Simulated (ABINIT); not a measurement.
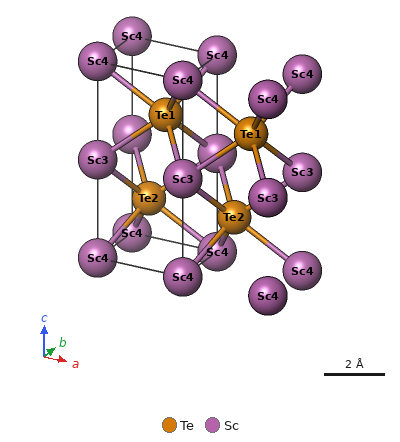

Fig. 1: The input geometry (ball-and-stick view of the cell of the calculation, repeated 2 × 1 × 1, seen slightly off an axis; atoms are numbered from 1 in the order of the input). Near neighbours in the crystal (not all of them lie inside the picture): Te has 6 Sc at 2.92 Å; Sc has 6 Te at 2.92 Å.

**ScTe: positron calculation (part 1 of 2)**

System: ScTe (4 atoms in the cell).
Method: Kohn-Sham DFT of a periodic cell, PBE, JTH PAW PBE v2.0, no spin polarisation (ABINIT 10.8.3).

The structure derives from an entry of the Crystallography Open Database.

Input file:
```
# Datasets
ndtset 2

# Pseudopotentials
pp_dirpath "./"
pseudos "Te.GGA_PBE-JTH.xml, Sc.GGA_PBE-JTH.xml"

# Structure
acell 3*1.0 Angstrom
rprim
     4.1220000000     0.0000000000     0.0000000000
    -2.0610000000     3.5697567144     0.0000000000
     0.0000000000     0.0000000000     6.7350000000
ntypat 2
znucl 52 21
natom 4
typat 1 1 2 2
xred
            2/3            1/3            3/4
            1/3            2/3            1/4
            0.0            0.0            1/2
            0.0            0.0            0.0

# Plane-wave basis
ecut 13.0
pawecutdg 26.0

# Exchange and correlation
ixc 11

# SCF cycle
nstep 80

# Output
iomode 3
prteig 0
prtebands 0
prtwf 0

# Dataset 1: electrons
kptopt1 1
ngkpt1 6 6 3
nshiftk1 1
shiftk1 0.0 0.0 0.0
nband1 21
occopt1 3
tsmear1 0.00183747
tolvrs1 1.0e-10
prtden1 1

# Dataset 2: positron in the electrons' density
positron2 1
ixcpositron2 3
getden2 1
kptopt2 0
nkpt2 1
kpt2 0.0 0.0 0.0
nband2 1
occopt2 2
occ2 1.0
posocc2 1.0
toldfe2 1.0e-7
nline2 10
nnsclo2 2
optforces2 0
optstress2 0
prtden2 0
```

Machine: 1 thread of Arm Neoverse V2, 24 GiB of memory available, shared host.

Launched with:
```bash
abinit run.abi > log 2>&1
```

What the program printed:
```
.Version 10.8.3 of ABINIT
 DATASET    1 : space group P6_3/m m c (#194); Bravais hP (primitive hexag.)
================================================================================
 Values of the parameters that define the memory need for DATASET  1.
     intxc =       0    ionmov =       0      iscf =      17    lmnmax =      18
     lnmax =       6     mgfft =      45  mpssoang =       3    mqgrid =    3001
     natom =       4  nloc_mem =       2    nspden =       1   nspinor =       1
    nsppol =       1      nsym =      24    n1xccc =       1    ntypat =       2
    occopt =       3   xclevel =       2
       mpw =        1504          nfft =       32805          nkpt =          14
 PAW method is used; the additional fine FFT grid is defined by:
   mgfftf=        60    nfftf =     77760
================================================================================
================================================================================

 DATASET    2 : space group P6_3/m m c (#194); Bravais hP (primitive hexag.)
================================================================================
 Values of the parameters that define the memory need for DATASET  2.
     intxc =       0    ionmov =       0      iscf =      17    lmnmax =      18
     lnmax =       6     mgfft =      45  mpssoang =       3    mqgrid =    3001
     natom =       4  nloc_mem =       2    nspden =       1   nspinor =       1
    nsppol =       1      nsym =      24    n1xccc =       1    ntypat =       2
    occopt =       2   xclevel =       2
       mpw =         755          nfft =       32805          nkpt =           1
 PAW method is used; the additional fine FFT grid is defined by:
   mgfftf=        60    nfftf =     77760
================================================================================
================================================================================

--------------------------------------------------------------------------------
------------- Echo of variables that govern the present computation ------------
--------------------------------------------------------------------------------
 -outvars: echo values of preprocessed input variables --------
            acell      1.8897261259E+00  1.8897261259E+00  1.8897261259E+00 Bohr
              amu      1.27600000E+02  4.49559100E+01
             ecut      1.30000000E+01 Hartree
           getden1          0
           getden2          1
              ixc          11
      ixcpositron1          1
      ixcpositron2          3
           jdtset        1    2
           kptopt1          1
           kptopt2          0
         kptrlatt        6    0    0      0    6    0      0    0    3
          kptrlen1     3.81819164E+01
          kptrlen2     3.00000000E+01
            natom           4
            nband1         21
            nband2          1
           ndtset           2
            ngfft          27      27      45
          ngfftdg          36      36      60
             nkpt1         14
             nkpt2          1
            nline1          4
            nline2         10
           nnsclo1          0
           nnsclo2          2
            nstep          80
             nsym          24
           ntypat           2
           occopt1          3
           occopt2          2
        optforces1          2
        optforces2          0
        optstress1          1
        optstress2          0
        pawecutdg      2.60000000E+01 Hartree
         positron1          0
         positron2          1
           prtden1          1
           prtden2          0
        prtebands           0
           prteig           0
            prtwf           0
            rprim      4.1220000000E+00  0.0000000000E+00  0.0000000000E+00
                      -2.0610000000E+00  3.5697567144E+00  0.0000000000E+00
                       0.0000000000E+00  0.0000000000E+00  6.7350000000E+00
           shiftk1     0.00000000E+00  0.00000000E+00  0.00000000E+00
           shiftk2     5.00000000E-01  5.00000000E-01  5.00000000E-01
          spgroup         194
           toldfe1     0.00000000E+00 Hartree
           toldfe2     1.00000000E-07 Hartree
           tolvrs1     1.00000000E-10
           tolvrs2     0.00000000E+00
           tsmear1     1.83747000E-03 Hartree
           tsmear2     1.00000000E-02 Hartree
            typat      1  1  2  2
           useylm           1
           xangst      2.0610000000E+00  1.1899189048E+00  5.0512500000E+00
                      -4.1232826173E-18  2.3798378096E+00  1.6837500000E+00
                       0.0000000000E+00  0.0000000000E+00  3.3675000000E+00
                       0.0000000000E+00  0.0000000000E+00  0.0000000000E+00
            xcart      3.8947255455E+00  2.2486208421E+00  9.5454790935E+00
                      -7.7918748864E-18  4.4972416842E+00  3.1818263645E+00
                       0.0000000000E+00  0.0000000000E+00  6.3636527290E+00
                       0.0000000000E+00  0.0000000000E+00  0.0000000000E+00
             xred      6.6666666667E-01  3.3333333333E-01  7.5000000000E-01
                       3.3333333333E-01  6.6666666667E-01  2.5000000000E-01
                       0.0000000000E+00  0.0000000000E+00  5.0000000000E-01
                       0.0000000000E+00  0.0000000000E+00  0.0000000000E+00
            znucl       52.00000   21.00000

================================================================================

 chkinp: Checking input parameters for consistency, jdtset=   1.

 chkinp: Checking input parameters for consistency, jdtset=   2.

================================================================================
== DATASET  1 ==================================================================

--- !DatasetInfo
iteration_state: {dtset: 1, }
dimensions: {natom: 4, nkpt: 14, mband: 21, nsppol: 1, nspinor: 1, nspden: 1, mpw: 1504, }
cutoff_energies: {ecut:  13.0, pawecutdg:  26.0, }
electrons: {nelect:   3.40000000E+01, charge:   0.00000000E+00, occopt:   3.00000000E+00, tsmear:   1.83747000E-03, }
meta: {optdriver: 0, ionmov: 0, optcell: 0, iscf: 17, paral_kgb: 0, }
...

 Exchange-correlation functional for the present dataset will be:
  GGA: Perdew-Burke-Ernzerhof functional - ixc=11
  J.P.Perdew, K.Burke, M.Ernzerhof, PRL 77, 3865 (1996)

 Real(R)+Recip(G) space primitive vectors, cartesian coordinates (Bohr,Bohr^-1):
 R(1)=  7.7894511  0.0000000  0.0000000  G(1)=  0.1283788  0.0741195  0.0000000
 R(2)= -3.8947255  6.7458625  0.0000000  G(2)=  0.0000000  0.1482390  0.0000000
 R(3)=  0.0000000  0.0000000 12.7273055  G(3)=  0.0000000  0.0000000  0.0785712
 Unit cell volume ucvol=  6.6877620E+02 bohr^3
 Angles (23,13,12)=  9.00000000E+01  9.00000000E+01  1.20000000E+02 degrees

 Coarse grid specifications (used for wave-functions):

 getcut: wavevector=  0.0000  0.0000  0.0000  ngfft=  27  27  45
         ecut(hartree)=     13.000   => boxcut(ratio)=   2.05853

 Fine grid specifications (used for densities):

 getcut: wavevector=  0.0000  0.0000  0.0000  ngfft=  36  36  60
         ecut(hartree)=     26.000   => boxcut(ratio)=   2.01346

--- Pseudopotential description ------------------------------------------------
- pspini: atom type   1  psp file is ./Te.GGA_PBE-JTH.xml
 Pseudopotential format is: paw10
 basis_size (lnmax)=  4 (lmn_size=  8), orbitals=   0   0   1   1
 Spheres core radius: rc_sph= 2.31107438
 Shapefunction is SIN type: shapef(r)=[sin(pi*r/rshp)/(pi*r/rshp)]**2
 Radius for shape functions =  2.10488624
 Compensation charge density is not taken into account in XC energy/potential

- pspini: atom type   2  psp file is ./Sc.GGA_PBE-JTH.xml
 Pseudopotential format is: paw10
 basis_size (lnmax)=  6 (lmn_size= 18), orbitals=   0   0   1   1   2   2
 Spheres core radius: rc_sph= 2.41050872
 Shapefunction is BESSEL type: shapef(r,l)=aa(1,l)*jl(q(1,l)*r)+aa(2,l)*jl(q(2,l)*r)
 Radius for shape functions =  2.10063212
 Compensation charge density is not taken into account in XC energy/potential

   8.55779813E+03                                ecore*ucvol(ha*bohr**3)
--------------------------------------------------------------------------------

================================================================================

--- !BeginCycle
iteration_state: {dtset: 1, }
solver: {iscf: 17, nstep: 80, nline: 4, wfoptalg: 10, }
tolerances: {tolvrs: 1.00E-10, }
...

     iter   Etot(hartree)      deltaE(h)  residm     nres2
 ETOT  1  -110.37426004759    -1.104E+02 3.942E-01 2.073E+00
 ETOT  2  -110.86825665157    -4.940E-01 4.269E-02 7.062E-01
 ETOT  3  -110.86200237605     6.254E-03 1.304E-02 1.926E-01
 ETOT  4  -110.86217339375    -1.710E-04 3.931E-03 7.410E-02
 ETOT  5  -110.86177404981     3.993E-04 9.806E-03 1.754E-03
 ETOT  6  -110.86179412526    -2.008E-05 1.511E-03 2.882E-04
 ETOT  7  -110.86179780337    -3.678E-06 1.902E-03 2.145E-05
 ETOT  8  -110.86179865185    -8.485E-07 5.832E-04 1.012E-05
 ETOT  9  -110.86179870909    -5.724E-08 4.954E-04 1.512E-07
 ETOT 10  -110.86179874427    -3.517E-08 1.089E-04 2.473E-08
 ETOT 11  -110.86179875336    -9.091E-09 1.089E-04 2.636E-09
 ETOT 12  -110.86179875548    -2.126E-09 3.118E-05 2.793E-10
 ETOT 13  -110.86179875612    -6.344E-10 1.623E-05 6.917E-11

 At SCF step   13       nres2   =  6.92E-11 < tolvrs=  1.00E-10 =>converged.

 Cartesian components of stress tensor (hartree/bohr^3)
  sigma(1 1)= -9.65477280E-05  sigma(3 2)=  0.00000000E+00
  sigma(2 2)= -9.65477280E-05  sigma(3 1)=  0.00000000E+00
  sigma(3 3)= -1.11805414E-04  sigma(2 1)=  0.00000000E+00

--- !ResultsGS
iteration_state: {dtset: 1, }
comment   : Summary of ground state results
lattice_vectors:
- [  7.7894511,   0.0000000,   0.0000000, ]
- [ -3.8947255,   6.7458625,   0.0000000, ]
- [  0.0000000,   0.0000000,  12.7273055, ]
lattice_lengths: [   7.78945,    7.78945,   12.72731, ]
lattice_angles: [ 90.000,  90.000, 120.000, ] # degrees, (23, 13, 12)
lattice_volume:   6.6877620E+02
convergence: {deltae: -6.344E-10, res2:  6.917E-11, residm:  1.623E-05, diffor: null, }
etotal    :  -1.10861799E+02
entropy   :   0.00000000E+00
fermie    :   8.71914399E-04
cartesian_stress_tensor: # hartree/bohr^3
- [ -9.65477280E-05,   0.00000000E+00,   0.00000000E+00, ]
- [  0.00000000E+00,  -9.65477280E-05,   0.00000000E+00, ]
- [  0.00000000E+00,   0.00000000E+00,  -1.11805414E-04, ]
pressure_GPa:   2.9902E+00
xred      :
- [  6.6667E-01,   3.3333E-01,   7.5000E-01, Te]
- [  3.3333E-01,   6.6667E-01,   2.5000E-01, Te]
- [  0.0000E+00,   0.0000E+00,   5.0000E-01, Sc]
- [  0.0000E+00,   0.0000E+00,   0.0000E+00, Sc]
cartesian_forces: # hartree/bohr
- [  1.18151807E-30,   5.84699808E-32,  -0.00000000E+00, ]
- [ -3.37576592E-32,   2.92349904E-31,  -0.00000000E+00, ]
- [ -5.73880206E-31,  -1.75409942E-31,  -0.00000000E+00, ]
- [ -5.73880206E-31,  -1.75409942E-31,  -0.00000000E+00, ]
force_length_stats: {min:   2.94292450E-31, max:   1.18296394E-30, mean:   6.69358736E-31, }
...

 Integrated electronic density in atomic spheres:
 ------------------------------------------------
 Atom  Sphere_radius  Integrated_density
    1        2.31107          3.23505707
    2        2.31107          3.23505707
    3        2.41051          9.18789368
    4        2.41051          9.18789368

================================================================================

 ----iterations are completed or convergence reached----

 Mean square residual over all n,k,spin=   29.058E-08; max=  16.228E-06
 reduced coordinates (array xred) for    4 atoms
       0.666666666667      0.333333333333      0.750000000000
       0.333333333333      0.666666666667      0.250000000000
       0.000000000000      0.000000000000      0.500000000000
       0.000000000000      0.000000000000      0.000000000000
 rms dE/dt=  4.4105E-30; max dE/dt=  5.2591E-30; dE/dt below (all hartree)
    1      -0.000000000000      0.000000000000      0.000000000000
    2      -0.000000000000     -0.000000000000      0.000000000000
    3       0.000000000000      0.000000000000      0.000000000000
    4       0.000000000000      0.000000000000      0.000000000000

 cartesian coordinates (angstrom) at end:
    1      2.06100000000000     1.18991890480000     5.05125000000000
    2     -0.00000000000000     2.37983780960000     1.68375000000000
    3      0.00000000000000     0.00000000000000     3.36750000000000
    4      0.00000000000000     0.00000000000000     0.00000000000000

 cartesian forces (hartree/bohr) at end:
    1      0.00000000000000     0.00000000000000    -0.00000000000000
    2     -0.00000000000000     0.00000000000000    -0.00000000000000
    3     -0.00000000000000    -0.00000000000000    -0.00000000000000
    4     -0.00000000000000    -0.00000000000000    -0.00000000000000
 frms,max,avg= 4.2877986E-31 1.1815181E-30   0.000E+00  0.000E+00  0.000E+00 h/b
```

Run time: the ABINIT run behind this (4 atoms in its input) needed 19 s (wall time) on one thread of Arm Neoverse V2. The machine was shared, so the time is rough.
